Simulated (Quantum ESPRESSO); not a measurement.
# The Al L₃ edge of AlRh with and without a core hole

AlRh in the cubic space group Pm3̄m, with a = 2.977 Å. Nearest to the absorbing atom are eight Rh at 2.58 Å and six Al at 2.98 Å. Quantum ESPRESSO's XSpectra gave the spectrum, with PBEsol and dipole transitions into the empty bands. The lines are broadened by a Lorentzian of 0.4 eV half width that widens to 1.75 eV at 25 eV.

Both curves are for the same site and scaled to the same mean over the first 20 eV, so a change of the whole doesn't show. Each counts energy from its own Fermi level.

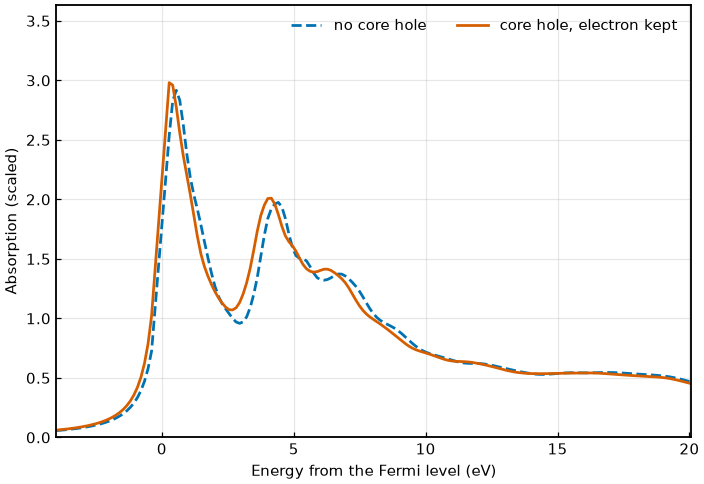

Point by point the curves differ by up to 14 % of the greatest height. A strong maximum moves from 0.5 to 0.3 eV. Only the L₃ part is shown: the L₂ edge, which overlaps it in a measured spectrum, isn't added. Only 6.0 Å part a hole from its images, so a larger cell could change the shape somewhat. Whether AlRh takes this structure at room conditions isn't tested here.

Unless a measurement is named, the values are calculated.

What the underlying runs cost (PBEsol, AlRh, cutoff 53 Ry), all on 4 MPI ranks of Intel Xeon 6975P-C (Granite Rapids), shared host:

| program | run | atoms | k-mesh | core hole | wall time |
| --- | --- | --- | --- | --- | --- |
| Quantum ESPRESSO's pw.x | SCF | 2 | 9×9×9 | – | 4 s |
| Quantum ESPRESSO's xspectra.x | absorption spectrum | 2 | 10×10×10 | – | 48 s |
| Quantum ESPRESSO's pw.x | SCF | 16 | 4×4×4 | XCH | 52 s |
| Quantum ESPRESSO's xspectra.x | absorption spectrum | 16 | 5×5×5 | XCH | 12 min |

Each time is that of one step. Some steps read the files of earlier runs, which need not all be listed here.

[This study's Quantum ESPRESSO runs used version 7.5.]
